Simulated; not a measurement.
## Geometry relaxation, with input and output: Si$_{2}$H$_{5}$F

System: Si$_{2}$H$_{5}$F.
Method: RKS PBE0-D4/def2-TZVP.

Figures and captions count atoms from 1; the log counts them from 0 in places.

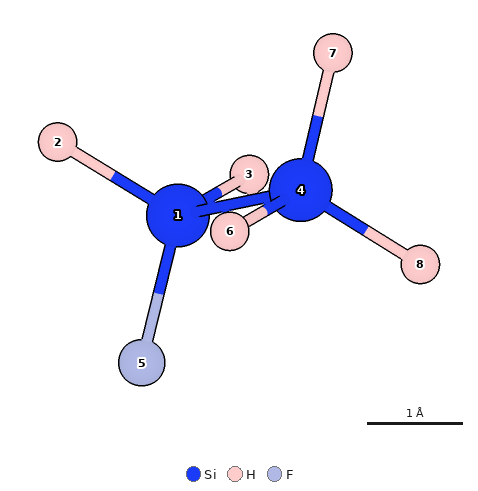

Fig. 1: The structure as given in the input (ball-and-stick view, seen at a tilt; atoms are numbered from 1 in the order of the input).

Input
```yaml
crystal:
  periodic: [false, false, false]
  atoms:
    - {symbol: Si, position_ang: [0.046624, -1.745016, -0.279238]}
    - {symbol: H, position_ang: [-1.256189, -1.562402, 0.411543]}
    - {symbol: H, position_ang: [0.139758, -3.146971, -0.765294]}
    - {symbol: Si, position_ang: [0.306366, -0.225556, -2.042874]}
    - {symbol: F, position_ang: [1.213827, -1.532298, 0.805785]}
    - {symbol: H, position_ang: [0.218217, 1.176895, -1.560132]}
    - {symbol: H, position_ang: [-0.784619, -0.470134, -3.025898]}
    - {symbol: H, position_ang: [1.616264, -0.431707, -2.715479]}
basis:
  gaussian: {orbitals: def2-TZVP}
hamiltonian: {xc: pbe0, dispersion: d4}
relax: {f_tol: 0.005, max_steps: 200}
```

Run on 8 threads of Intel Xeon, 31 GiB of memory available, shared host.

Launched with:
```bash
dft run in.yaml --threads 8 --pin off --events-out ev --progress --plain --max-ram 19148MiB
```

Output
```
Functional definition: PBE0
  name "PBE0"
  cite "Adamo & Barone, J. Chem. Phys. 110, 6158 (1999) doi:10.1063/1.478522"
  cite "Perdew, Burke & Ernzerhof, Phys. Rev. Lett. 77, 3865 (1996) doi:10.1103/PhysRevLett.77.3865"
  parent pbe
  parameter a = 0.25
  parameter kappa = 0.804
  parameter beta = 0.06672455060314922
  exchange = (1 - a)*pbe_x(kappa = kappa, mu = beta*pi^2/3) + a*exact_x
  correlation = pbe_c(beta = beta)
912 factors; their error is unknown
mean field evaluation 1: about -18545.7348 eV, gradient 3.1e1 eV
mean field evaluation 2: about -18544.1608 eV, gradient 4.7e1 eV
mean field evaluation 4: about -18547.1359 eV, gradient 7.9e-1 eV
mean field evaluation 8: about -18547.2153 eV, gradient 1.3e-1 eV
mean field -18547.21529599 eV, -681.5975903734 hartree, gradient 2.1e-5 eV, S^2 0.000000; 0 other end points of the search recorded, 0 dependent functions left out
the calculation of the forces begins
reference -18547.21532772 eV, -681.5975915396 hartree; 21, 21 occupied and 114, 114 virtual orbitals, 912 factors
relax step   1: F+E_penalty+E_count = -18547.33012758 eV  Δ(F+E_penalty+E_count) = +0.000e0 eV  max|allowed force component| = 3.861e-2 eV/Å  Δτ_max = 0.0000 Å  (24 SCF iters, accepted)
these checks for a lower state are left out or cut short: starts, cluster_reference, orbital_swaps, neighbouring_geometries, increment
912 factors; their error is unknown
mean field evaluation 16: about -18547.1369 eV, gradient 3.6e-1 eV
mean field -18547.21538544 eV, -681.5975936608 hartree, gradient 2.0e-5 eV, S^2 0.000000; 0 other end points of the search recorded, 0 dependent functions left out
the calculation of the forces begins
reference -18547.21541718 eV, -681.5975948272 hartree; 21, 21 occupied and 114, 114 virtual orbitals, 912 factors
relax step   2: F+E_penalty+E_count = -18547.33026386 eV  Δ(F+E_penalty+E_count) = -1.363e-4 eV  max|allowed force component| = 2.694e-2 eV/Å  Δτ_max = 0.0067 Å  (28 SCF iters, accepted)
these checks for a lower state are left out or cut short: starts, cluster_reference, orbital_swaps, neighbouring_geometries, increment
912 factors; their error is unknown
mean field -18547.21530680 eV, -681.5975907710 hartree, gradient 2.0e-5 eV, S^2 0.000000; 0 other end points of the search recorded, 0 dependent functions left out
the calculation of the forces begins
reference -18547.21533852 eV, -681.5975919367 hartree; 21, 21 occupied and 114, 114 virtual orbitals, 912 factors
relax step   3: F+E_penalty+E_count = -18547.33012566 eV  Δ(F+E_penalty+E_count) = +1.382e-4 eV  max|allowed force component| = 4.955e-2 eV/Å  Δτ_max = 0.0108 Å  (28 SCF iters, rejected (line search))
these checks for a lower state are left out or cut short: starts, cluster_reference, orbital_swaps, neighbouring_geometries, increment
912 factors; their error is unknown
mean field evaluation 32: about -18547.2155 eV, gradient 1.3e-4 eV
mean field -18547.21545695 eV, -681.5975962887 hartree, gradient 2.4e-5 eV, S^2 0.000000; 0 other end points of the search recorded, 0 dependent functions left out
the calculation of the forces begins
reference -18547.21548868 eV, -681.5975974548 hartree; 21, 21 occupied and 114, 114 virtual orbitals, 912 factors
relax step   4: F+E_penalty+E_count = -18547.33032297 eV  Δ(F+E_penalty+E_count) = -5.910e-5 eV  max|allowed force component| = 1.496e-3 eV/Å  Δτ_max = 0.0053 Å  (21 SCF iters, accepted)
```

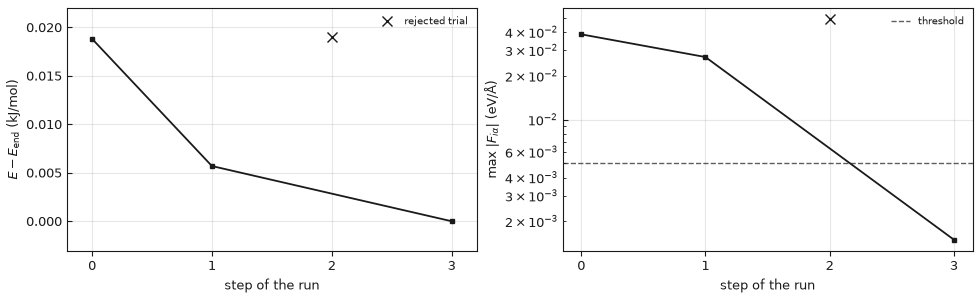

Fig. 2: Progress of the relaxation, step by step (the first geometry is step 0 here and step 1 in the log). The energy falls by 0.02 kJ/mol in 3 geometry steps. Largest force component: 0.039 eV/Å at the start, 0.0015 eV/Å at the end. The line search rejected the trial step at point 2 (counted from 0) and went back. The largest move after the best rigid fit is that of H6, 0.011 Å. By element the largest moves are H 0.011 Å, F 0.007 Å, Si 0.004 Å. (Atoms are counted from 1 in the order of the input.)

```
912 factors; their error is unknown
mean field -18547.21545695 eV, -681.5975962887 hartree, gradient 2.4e-5 eV, S^2 0.000000; 1 other end points of the search recorded, 0 dependent functions left out
the calculation of the forces begins
reference -18547.21548868 eV, -681.5975974548 hartree; 21, 21 occupied and 114, 114 virtual orbitals, 912 factors
Total energy: -18547.33035470 eV, -681.6018187031 hartree
Atom 0 at     0.047773    -1.747956    -0.280943 Å, force    -0.000691    -0.001496     0.001358 eV/Å
Atom 1 at    -1.255174    -1.558273     0.408904 Å, force     0.001299     0.000017    -0.001187 eV/Å
Atom 2 at     0.138505    -3.152049    -0.760355 Å, force    -0.000265     0.001297     0.000621 eV/Å
Atom 3 at     0.307278    -0.228882    -2.044991 Å, force     0.000731    -0.000140     0.000798 eV/Å
Atom 4 at     1.212119    -1.525484     0.803754 Å, force    -0.000378     0.000110    -0.000427 eV/Å
Atom 5 at     0.217881     1.170325    -1.550794 Å, force     0.000270    -0.000640    -0.000035 eV/Å
Atom 6 at    -0.785141    -0.466544    -3.027764 Å, force    -0.000636     0.000098    -0.000831 eV/Å
Atom 7 at     1.617008    -0.428326    -2.719397 Å, force    -0.000331     0.000755    -0.000298 eV/Å
Dipole moment:    -0.170101    -0.004330    -0.196500 e Å
```

Trajectory as extended XYZ (Å, eV, eV/Å), 4 frames, from step=1 to step=4
```
8
Properties=species:S:1:pos:R:3:forces:R:3 step=1 energy=-18547.33013
Si    0.0466   -1.7450   -0.2792    0.0386  -0.0247   0.0162
H    -1.2562   -1.5624    0.4115   -0.0029   0.0090   0.0068
H     0.1398   -3.1470   -0.7653   -0.0078   0.0058  -0.0049
Si    0.3064   -0.2256   -2.0429    0.0068  -0.0166  -0.0136
F     1.2138   -1.5323    0.8058   -0.0296   0.0120  -0.0187
H     0.2182    1.1769   -1.5601   -0.0023   0.0077   0.0101
H    -0.7846   -0.4701   -3.0259   -0.0005   0.0028   0.0025
H     1.6163   -0.4317   -2.7155   -0.0023   0.0040   0.0017
8
Properties=species:S:1:pos:R:3:forces:R:3 step=2 energy=-18547.33026
Si    0.0464   -1.7473   -0.2803    0.0269   0.0067   0.0045
H    -1.2560   -1.5601    0.4107   -0.0008  -0.0016   0.0021
H     0.1394   -3.1496   -0.7650   -0.0044   0.0012   0.0056
Si    0.3071   -0.2276   -2.0434   -0.0030  -0.0101  -0.0059
F     1.2128   -1.5261    0.8034   -0.0177  -0.0049  -0.0080
H     0.2186    1.1733   -1.5547   -0.0008   0.0020   0.0041
H    -0.7851   -0.4690   -3.0256    0.0013   0.0041  -0.0022
H     1.6170   -0.4309   -2.7166   -0.0016   0.0026  -0.0002
8
Properties=species:S:1:pos:R:3:forces:R:3 step=3 energy=-18547.33013 accepted=F
Si    0.0495   -1.7477   -0.2790   -0.0428  -0.0035  -0.0495
H    -1.2529   -1.5567    0.4107   -0.0061   0.0009   0.0033
H     0.1383   -3.1512   -0.7591    0.0004  -0.0083  -0.0010
Si    0.3052   -0.2295   -2.0474    0.0057  -0.0113   0.0195
F     1.2123   -1.5289    0.8059    0.0351   0.0164   0.0200
H     0.2158    1.1681   -1.5497   -0.0008   0.0093  -0.0030
H    -0.7847   -0.4635   -3.0348    0.0061  -0.0054   0.0158
H     1.6167   -0.4279   -2.7181    0.0024   0.0019  -0.0052
8
Properties=species:S:1:pos:R:3:forces:R:3 step=4 energy=-18547.33032
Si    0.0478   -1.7480   -0.2809   -0.0007  -0.0015   0.0014
H    -1.2552   -1.5583    0.4089    0.0013   0.0000  -0.0012
H     0.1385   -3.1520   -0.7604   -0.0003   0.0013   0.0006
Si    0.3073   -0.2289   -2.0450    0.0007  -0.0001   0.0008
F     1.2121   -1.5255    0.8038   -0.0004   0.0001  -0.0004
H     0.2179    1.1703   -1.5508    0.0003  -0.0006   0.0000
H    -0.7851   -0.4665   -3.0278   -0.0006   0.0001  -0.0008
H     1.6170   -0.4283   -2.7194   -0.0003   0.0008  -0.0003
```

Summary

- outcome: converged
- total energy: −18547.3304 eV
- mean-field energy: −18547.2155 eV
- dispersion energy: −0.1149 eV
- SCF solution under orbital rotations: stable
- largest force (length of the vector) at the end: 0.002 eV/Å
- dipole moment: 1.25 D
- wall time: 1.8 s (CPU time 11 s)
- peak memory: 0.64 GiB
